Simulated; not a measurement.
## 7Li NMR of paramagnetic Li2FeSiO4

How far does Fe shift the 7Li, 29Si and 17O resonances of Li2FeSiO4 at 340 K?

Method: DFT, PBEsol+U, plane-wave PAW, default files (PAW set soft_2), collinear spin, scalar-relativistic.

### 1. Set-up

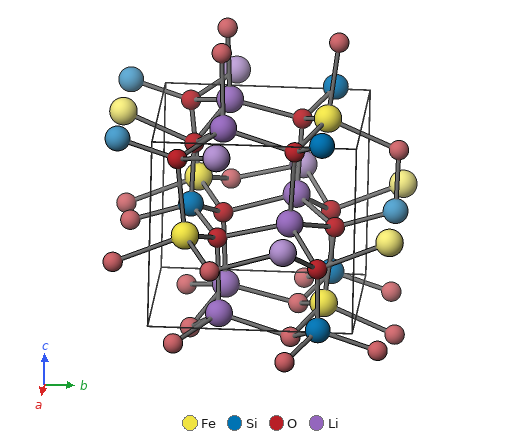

Start, viewed slightly off an axis; iron yellow, silicon blue, oxygen red, lithium purple. Some periodic images of atoms are drawn too.

The cell is an entry of the Crystallography Open Database; it need not be the form that is stable at ambient conditions. The atoms were relaxed beforehand at this level of theory at fixed cell, with all moments parallel.

### 2. All moments parallel

The hyperfine field is read from the state with all Fe moments parallel, which stands for the saturated paramagnet. A Hubbard U holds the open shell closer to the ion than the plain functional does, which changes how much spin reaches the ligands.

input.yaml reads:

```yaml
crystal:
  lattice:
    - [6.27758, 0.0, 0.0]
    - [0.0, 5.35136, 0.0]
    - [0.0, 0.0, 4.97208]
  atoms:
    - { symbol: Fe, position: [0.0, 0.1724369512, 0.4996921464], spin: 4.0 }
    - { symbol: Fe, position: [0.5, 0.8275630488, 0.9996921464], spin: 4.0 }
    - { symbol: Si, position: [0.5, 0.168195373, 0.5119034833] }
    - { symbol: Si, position: [0.0, 0.831804627, 0.0119034833] }
    - { symbol: O, position: [0.0, 0.8223916934, 0.3425791269] }
    - { symbol: O, position: [0.5, 0.1776083066, 0.8425791269] }
    - { symbol: O, position: [0.5, 0.8737009793, 0.4127781859] }
    - { symbol: O, position: [0.0, 0.1262990207, 0.9127781859] }
    - { symbol: O, position: [0.7149075214, 0.3139323899, 0.4021475173] }
    - { symbol: O, position: [0.7850924786, 0.6860676101, 0.9021475173] }
    - { symbol: O, position: [0.2850924786, 0.3139323899, 0.4021475173] }
    - { symbol: O, position: [0.2149075214, 0.6860676101, 0.9021475173] }
    - { symbol: Li, position: [0.7502365825, 0.6678454422, 0.5047410115] }
    - { symbol: Li, position: [0.7497634175, 0.3321545578, 0.0047410115] }
    - { symbol: Li, position: [0.2497634175, 0.6678454422, 0.5047410115] }
    - { symbol: Li, position: [0.2502365825, 0.3321545578, 0.0047410115] }
magnetization:
  spin_polarized: true
kpoints:
  mp_grid: { grid: [4, 4, 5] }
scf:
  lower_state_search: "off"
  occupations: { method: fermi_dirac, width: 0.02 }
hamiltonian:
  xc: pbesol
  hubbard: [{ species: Fe, l: d, u_eff: 4 }]
output:
  efg:
    contact_densities: true
    quadrupole_moments_barn: { O: -0.02558, Li: -0.0401 }
  forces: false
  write_density: true
  write_potential: true
  elf: true
  volumetric_format: npy
```

Started as:

```console
$ dft run input.yaml --threads 4 --pin off --max-ram 8192MiB --backend cpu --events-out ev --progress --plain --runs-dir out
```

Numbers of over 12 decimals in the logs are rounded to 6 here.

The log of the run:

```text
[a pick of lines, long numbers rounded; other set-up, energy and force rows are left out]
Functional definition: PBEsol
Crystal: 16 atoms, lattice volume = 167.030 Å³
Basis set: ecut = 420 eV, 3265 PW (Γ)
Symmetry: 4 space group operations
Magnetic group: BNS 31.123 (UNI 221), of the structure as read, at distance tolerance 5.5e-5 Å
k-points: 27 of 80 (time reversal used)
Functional: x = pbesol(κ = 0.804, μ = 0.123457), c = pbesol(β = 0.046)
SCF iter   1: F=—  HF=-15462.022007 eV  |F-HF|=—  |Δ(HF+E_count)|=         —  Δρ=2.16e-1 (↑7.26e-2 ↓2.16e-1)  dr2=1.36e2  dr2_m=9.33e0  M=6.994 μB ∫|m|=6.994 μB  β_m=0.30  ethr=3.10e-3  ⟨swp⟩=6.0  Hψ=14926  notcnv=0  defer=27
preconditioner: auto → Kerker (q_TF=auto, 2.505 Å⁻¹)  [metal: Δε(μ)=0.003 eV  Ē_g=14.258 eV  σ=0.020 eV  W_gap=0.04  n_scr=38 (ndim 8)  ℏωp=25.0 eV  f_vac=0.000  D(μ)=18.14/eV (n_scr^D=240)]
SCF iter   2: F=—  HF=-15451.433342 eV  |F-HF|=—  |Δ(HF+E_count)|=    1.06e1  Δρ=5.44e-2 (↑3.65e-2 ↓5.44e-2)  dr2=9.06e0  dr2_m=5.80e-1  M=8.000 μB ∫|m|=8.042 μB  β_m=0.30  ethr=3.10e-3  ⟨swp⟩=3.6  Hψ=8714  notcnv=0  defer=647
preconditioner: auto → Resta (q_TF=auto, 2.505 Å⁻¹)  ε∞=4.0  [insulator: Δε(μ)=0.359 eV  Ē_g=14.457 eV  σ=0.020 eV  W_gap=1.00  n_scr=38 (ndim 8)  ℏωp=25.0 eV  f_vac=0.000  D(μ)=0.00/eV (n_scr^D=0)  ε∞_Penn≈4.0]
SCF iter   3: F=—  HF=-15450.674314 eV  |F-HF|=—  |Δ(HF+E_count)|=   7.59e-1  Δρ=3.51e-2 (↑1.95e-2 ↓3.51e-2)  dr2=3.10e0  dr2_m=3.04e-1  M=8.000 μB ∫|m|=8.023 μB  β_m=0.30  ethr=3.10e-3  ⟨swp⟩=2.5  Hψ=6729  notcnv=0  defer=658
SCF iter   4: F=—  HF=-15450.814450 eV  |F-HF|=—  |Δ(HF+E_count)|=   1.40e-1  Δρ=1.77e-2 (↑1.39e-2 ↓1.77e-2)  dr2=5.84e-1  dr2_m=1.61e-1  M=8.000 μB ∫|m|=8.020 μB  β_m=0.30  ethr=3.10e-3  ⟨swp⟩=2.5  Hψ=6507  notcnv=0  defer=657
SCF iter   5: F=—  HF=-15451.090657 eV  |F-HF|=—  |Δ(HF+E_count)|=   2.76e-1  Δρ=1.26e-2 (↑8.35e-3 ↓1.26e-2)  dr2=2.16e-1  dr2_m=8.90e-2  M=8.000 μB ∫|m|=8.023 μB  β_m=0.57  ethr=5.84e-4  ⟨swp⟩=2.2  Hψ=5063  notcnv=0  defer=649
SCF iter   6: F=—  HF=-15451.506218 eV  |F-HF|=—  |Δ(HF+E_count)|=   4.16e-1  Δρ=4.67e-3 (↑4.67e-3 ↓3.99e-3)  dr2=6.07e-2  dr2_m=7.10e-3  M=8.000 μB ∫|m|=8.021 μB  β_m=0.57  ethr=2.16e-4  ⟨swp⟩=2.9  Hψ=6580  notcnv=0  defer=649
SCF iter   7: F=—  HF=-15451.517406 eV  |F-HF|=—  |Δ(HF+E_count)|=   1.12e-2  Δρ=9.94e-4 (↑9.94e-4 ↓9.19e-4)  dr2=5.44e-3  dr2_m=2.74e-4  M=8.000 μB ∫|m|=8.023 μB  β_m=0.65  ethr=6.07e-5  ⟨swp⟩=2.7  Hψ=7419  notcnv=0  defer=636
SCF iter   8: F=—  HF=-15451.519607 eV  |F-HF|=—  |Δ(HF+E_count)|=   2.20e-3  Δρ=5.66e-4 (↑3.64e-4 ↓5.66e-4)  dr2=1.31e-3  dr2_m=7.32e-5  M=8.000 μB ∫|m|=8.022 μB  β_m=0.77  ethr=5.44e-6  ⟨swp⟩=2.4  Hψ=5175  notcnv=0  defer=636
SCF iter   9: F=—  HF=-15451.520688 eV  |F-HF|=—  |Δ(HF+E_count)|=   1.08e-3  Δρ=3.35e-4 (↑1.63e-4 ↓3.35e-4)  dr2=1.97e-4  dr2_m=3.54e-5  M=8.000 μB ∫|m|=8.022 μB  β_m=0.88  ethr=1.31e-6  ⟨swp⟩=2.0  Hψ=5132  notcnv=0  defer=636
SCF iter  10: F=—  HF=-15451.521139 eV  |F-HF|=—  |Δ(HF+E_count)|=   4.51e-4  Δρ=2.35e-4 (↑8.53e-5 ↓2.35e-4)  dr2=5.76e-5  dr2_m=1.91e-5  M=8.000 μB ∫|m|=8.022 μB  β_m=0.94  ethr=1.97e-7  ⟨swp⟩=2.1  Hψ=5690  notcnv=0  defer=636
SCF iter  11: F=—  HF=-15451.521292 eV  |F-HF|=—  |Δ(HF+E_count)|=   1.53e-4  Δρ=2.06e-4 (↑1.05e-4 ↓2.06e-4)  dr2=6.41e-5  dr2_m=1.24e-5  M=8.000 μB ∫|m|=8.022 μB  β_m=0.97  ethr=5.76e-8  ⟨swp⟩=2.0  Hψ=5781  notcnv=0  defer=636
SCF iter  12: F=—  HF=-15451.521595 eV  |F-HF|=—  |Δ(HF+E_count)|=   3.03e-4  Δρ=1.19e-4 (↑6.94e-5 ↓1.19e-4)  dr2=3.40e-5  dr2_m=3.38e-6  M=8.000 μB ∫|m|=8.022 μB  β_m=0.96  ethr=5.76e-8  ⟨swp⟩=2.5  Hψ=5912  notcnv=0  defer=636
SCF iter  13: F=—  HF=-15451.521671 eV  |F-HF|=—  |Δ(HF+E_count)|=   7.59e-5  Δρ=5.55e-5 (↑4.17e-5 ↓5.55e-5)  dr2=4.86e-6  dr2_m=1.16e-6  M=8.000 μB ∫|m|=8.022 μB  β_m=0.98  ethr=3.40e-8  ⟨swp⟩=2.4  Hψ=5887  notcnv=0  defer=636
SCF iter  14: F=—  HF=-15451.521692 eV  |F-HF|=—  |Δ(HF+E_count)|=   2.12e-5  Δρ=5.34e-5 (↑3.13e-5 ↓5.34e-5)  dr2=4.89e-6  dr2_m=8.27e-7  M=8.000 μB ∫|m|=8.022 μB  β_m=0.99  ethr=4.86e-9  ⟨swp⟩=2.4  Hψ=5892  notcnv=0  defer=636
SCF iter  15: F=—  HF=-15451.521705 eV  |F-HF|=—  |Δ(HF+E_count)|=   1.29e-5  Δρ=3.71e-5 (↑1.29e-5 ↓3.71e-5)  dr2=1.22e-6  dr2_m=4.70e-7  M=8.000 μB ∫|m|=8.022 μB  β_m=1.00  ethr=4.86e-9  ⟨swp⟩=2.2  Hψ=5878  notcnv=0  defer=636
SCF iter  16: F=—  HF=-15451.521711 eV  |F-HF|=—  |Δ(HF+E_count)|=   5.27e-6  Δρ=2.90e-5 (↑1.12e-5 ↓2.90e-5)  dr2=1.01e-6  dr2_m=2.69e-7  M=8.000 μB ∫|m|=8.022 μB  β_m=1.00  ethr=1.22e-9  ⟨swp⟩=2.1  Hψ=5866  notcnv=0  defer=636
SCF iter  17: F=—  HF=-15451.521719 eV  |F-HF|=—  |Δ(HF+E_count)|=   8.31e-6  Δρ=2.68e-5 (↑2.45e-5 ↓2.68e-5)  dr2=3.02e-6  dr2_m=4.24e-8  M=8.000 μB ∫|m|=8.022 μB  β_m=0.78  ethr=1.01e-9  ⟨swp⟩=2.6  Hψ=6066  notcnv=0  defer=636
SCF iter  18: F=-15451.521719 eV  HF=-15451.521719 eV  |F-HF|=4.11e-8  |Δ(HF+E_count)|=   4.22e-7  Δρ=3.34e-6 (↑3.34e-6 ↓3.18e-6)  dr2=7.12e-8  dr2_m=1.96e-9  M=8.000 μB ∫|m|=8.022 μB  ethr=1.00e-10  ⟨swp⟩=10.9  Hψ=18621  notcnv=0
SCF 1 converged in 18 iterations: F = -15451.521719 eV  dr2 = 7.12e-8
SCF converged after 18 iterations
Magnetization: 8.0000 μB (54.0000 up, 46.0000 down)
Absolute magnetization: 8.0219 μB (∫|ρ↑−ρ↓|, with the PAW one-centre terms)
Per-site moments (μB) at R_I (Å): [(3.297466, 0.826191), (3.297466, 0.826191), (0.0034321, 0.678528), (0.0034321, 0.678528), (0.039601, 0.678528), (0.039601, 0.678528), (0.037063, 0.681127), (0.037063, 0.681127), (0.036441, 0.681075), (0.036441, 0.681075), (0.036441, 0.681075), (0.036441, 0.681075), (0.000747317, 0.803308), (0.000747317, 0.803308), (0.000747317, 0.803308), (0.000747317, 0.803308)]
Free energy (F): -15451.521719 eV
Fermi energy:    7.447299 eV
--- PAW observables at the nuclei: V_zz in 10²¹ V/m², potentials from the cell's mean, atoms counted from 1 ---
  atom   1  Fe V_zz =   -15.069844   η = 0.8231   by run symmetry: allowed
            electrostatic potential = -3201.043423 V   contact ρ = 100332.874388 e/Å³   contact ρ_s (e/Å³): all electrons -3.313228, valence +5.398405
  atom   2  Fe V_zz =   -15.069844   η = 0.8231   by run symmetry: allowed
            electrostatic potential = -3201.043423 V   contact ρ = 100332.874388 e/Å³   contact ρ_s (e/Å³): all electrons -3.313228, valence +5.398405
  atom   3  Si V_zz =    +0.306039   η = 0.4891   by run symmetry: allowed
            electrostatic potential = -1357.566053 V   contact ρ = 12754.056124 e/Å³   contact ρ_s (e/Å³): all electrons +0.106718, valence +0.110201
  atom   4  Si V_zz =    +0.306039   η = 0.4891   by run symmetry: allowed
            electrostatic potential = -1357.566053 V   contact ρ = 12754.056124 e/Å³   contact ρ_s (e/Å³): all electrons +0.106718, valence +0.110201
  atom   5  O  V_zz =    +4.146686   η = 0.7882   by run symmetry: allowed   C_q = -2.5648 MHz
            electrostatic potential = -621.069217 V   contact ρ = 2141.813500 e/Å³   contact ρ_s (e/Å³): all electrons +0.338046, valence +0.410465
  atom   6  O  V_zz =    +4.146686   η = 0.7882   by run symmetry: allowed   C_q = -2.5648 MHz
            electrostatic potential = -621.069217 V   contact ρ = 2141.813500 e/Å³   contact ρ_s (e/Å³): all electrons +0.338046, valence +0.410465
  atom   7  O  V_zz =    +4.540333   η = 0.7664   by run symmetry: allowed   C_q = -2.8083 MHz
            electrostatic potential = -620.918237 V   contact ρ = 2141.919416 e/Å³   contact ρ_s (e/Å³): all electrons +0.375957, valence +0.441335
  atom   8  O  V_zz =    +4.540333   η = 0.7664   by run symmetry: allowed   C_q = -2.8083 MHz
            electrostatic potential = -620.918237 V   contact ρ = 2141.919416 e/Å³   contact ρ_s (e/Å³): all electrons +0.375957, valence +0.441335
  atom   9  O  V_zz =    +5.043656   η = 0.5460   by run symmetry: allowed   C_q = -3.1196 MHz
            electrostatic potential = -620.811717 V   contact ρ = 2141.668346 e/Å³   contact ρ_s (e/Å³): all electrons +0.252446, valence +0.321257
  atom  10  O  V_zz =    +5.043656   η = 0.5460   by run symmetry: allowed   C_q = -3.1196 MHz
            electrostatic potential = -620.811717 V   contact ρ = 2141.668346 e/Å³   contact ρ_s (e/Å³): all electrons +0.252446, valence +0.321257
  atom  11  O  V_zz =    +5.043656   η = 0.5460   by run symmetry: allowed   C_q = -3.1196 MHz
            electrostatic potential = -620.811717 V   contact ρ = 2141.668346 e/Å³   contact ρ_s (e/Å³): all electrons +0.252446, valence +0.321257
  atom  12  O  V_zz =    +5.043656   η = 0.5460   by run symmetry: allowed   C_q = -3.1196 MHz
            electrostatic potential = -620.811717 V   contact ρ = 2141.668346 e/Å³   contact ρ_s (e/Å³): all electrons +0.252446, valence +0.321257
  atom  13  Li V_zz =    -0.036848   η = 0.8368   by run symmetry: allowed   C_q = +0.0357 MHz
            electrostatic potential = -169.593501 V   contact ρ = 93.079267 e/Å³   contact ρ_s (e/Å³): all electrons +0.001165, valence +0.001244
  atom  14  Li V_zz =    -0.036848   η = 0.8368   by run symmetry: allowed   C_q = +0.0357 MHz
            electrostatic potential = -169.593501 V   contact ρ = 93.079267 e/Å³   contact ρ_s (e/Å³): all electrons +0.001165, valence +0.001244
  atom  15  Li V_zz =    -0.036848   η = 0.8368   by run symmetry: allowed   C_q = +0.0357 MHz
            electrostatic potential = -169.593501 V   contact ρ = 93.079267 e/Å³   contact ρ_s (e/Å³): all electrons +0.001165, valence +0.001244
  atom  16  Li V_zz =    -0.036848   η = 0.8368   by run symmetry: allowed   C_q = +0.0357 MHz
            electrostatic potential = -169.593501 V   contact ρ = 93.079267 e/Å³   contact ρ_s (e/Å³): all electrons +0.001165, valence +0.001244
--- Band table (eV; the first three rows and the last of 54) ---
  k-point 0 ↑: bands = ["-81.9383", "-81.9382", "-49.0054", "-49.0053", "-48.1337", "-48.1337", "-47.2140", "-47.2140", "-36.6004", "-36.5925", "-36.5913", "-36.5833", "-13.2072", "-12.8864", "-11.7858", "-11.7151", "-11.6738", "-11.6091", "-11.5929", "-11.4653", "-0.9242", "-0.8545", "-0.1516", "-0.0281", "0.1309", "0.4678", "0.4914", "0.6207", "0.8042", "1.1338", "1.2502", "1.3752", "1.6513", "1.9696", "2.0589", "2 [...]
  k-point 1 ↑: bands = ["-81.9383", "-81.9382", "-49.0054", "-49.0053", "-48.1337", "-48.1337", "-47.2140", "-47.2140", "-36.5995", "-36.5922", "-36.5916", "-36.5842", "-13.1572", "-12.8891", "-11.7765", "-11.7034", "-11.6859", "-11.6176", "-11.6133", "-11.5003", "-0.9836", "-0.9754", "-0.0625", "-0.0358", "0.1531", "0.4169", "0.6055", "0.6947", "0.8347", "1.0725", "1.1315", "1.2214", "1.8255", "1.8676", "2.0742", "2 [...]
  k-point 2 ↑: bands = ["-81.9383", "-81.9383", "-49.0054", "-49.0054", "-48.1337", "-48.1337", "-47.2140", "-47.2140", "-36.5971", "-36.5943", "-36.5894", "-36.5866", "-13.0382", "-12.9298", "-11.7507", "-11.7161", "-11.6885", "-11.6520", "-11.6132", "-11.5669", "-1.0943", "-1.0757", "-0.0605", "-0.0432", "0.2164", "0.3128", "0.7254", "0.8594", "0.8966", "0.9553", "0.9737", "0.9919", "2.0587", "2.1289", "2.2224", "2 [...]
  k-point 26 ↓: bands = ["-77.8210", "-77.8210", "-44.4191", "-44.4191", "-44.1315", "-44.1315", "-43.7272", "-43.7272", "-36.5925", "-36.5925", "-36.5897", "-36.5897", "-12.8116", "-12.8116", "-11.7155", "-11.7155", "-11.5485", "-11.5485", "-11.4858", "-11.4858", "-0.7394", "-0.7394", "0.8839", "0.8839", "1.2129", "1.2129", "1.6281", "1.6281", "1.9333", "1.9333", "2.3145", "2.3145", "2.9251", "2.9251", "3.1047", "3. [...]
Occupation matrices written to <dir>
```

Wall time 32 s (4 threads of Arm Neoverse V2, shared host); peak memory 0.91 GiB.

The cell holds 8.00 μB on 2 Fe, so S = 2.00. The contact field is B = (2μ₀/3) μB ρ_s, 7.769 T for 1 e/Å³, and A_iso = γB/(2πS) sums over all ions. The valence part leaves out the polarisation of the shells that the files keep in the core (H has none; for Li and Na most or all inner electrons count as valence):

| site | atom | atoms in cell | links to Fe | field (T) | valence part (T) | A_iso (MHz) |
| --- | --- | --- | --- | --- | --- | --- |
| Li | 13 | 4 | 4 Fe through links of 99 to 103° (4) | 0.00905 | 0.00967 | 0.0749 |
| Si | 3 | 2 | 4 Fe through links of 111 to 118° (4) | 0.829 | 0.856 | -3.51 |
| O(1) | 5 | 2 | bonded to 1 Fe at 2.03 Å | 2.63 | 3.19 | -7.58 |
| O(2) | 7 | 2 | bonded to 1 Fe at 2.07 Å | 2.92 | 3.43 | -8.43 |
| O(3) | 9 | 4 | bonded to 1 Fe at 2.00 Å | 1.96 | 2.50 | -5.66 |

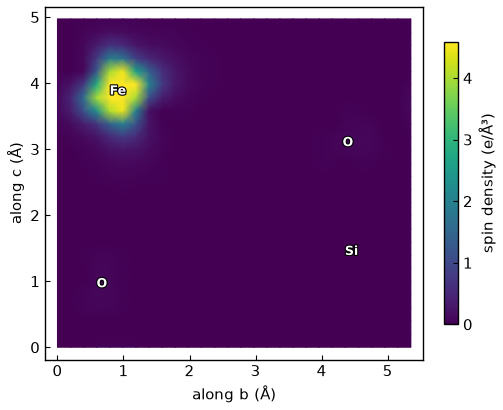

Spin density in the bc plane at fractional x = 0.000, with atoms of Fe and Si and O within 0.2 Å of it. The map starts off the cell's origin, so that atoms lie inside it.

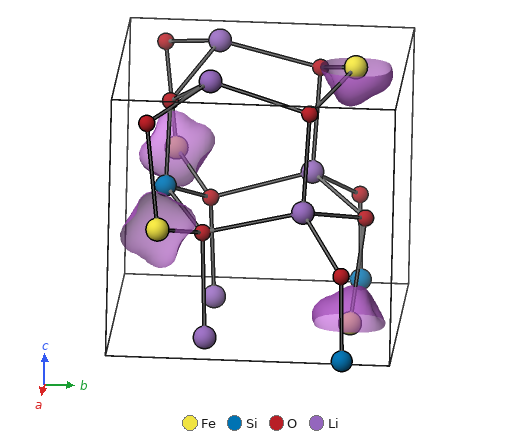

Surface of spin density = 0.59 e/Å³, which holds about 70 % of the integral of its size.

(Part 1 of 2 ends here.)

[Logs are printed without paths, hosts, clocks, repeated set-up lines and the standing remarks that a program may print on its own settings, such as how far it seeks lower states.]

[Hosts, paths, dates, database ids (printed as entryN), source tags and the programs' standing remarks are cut or masked in the printed files.]
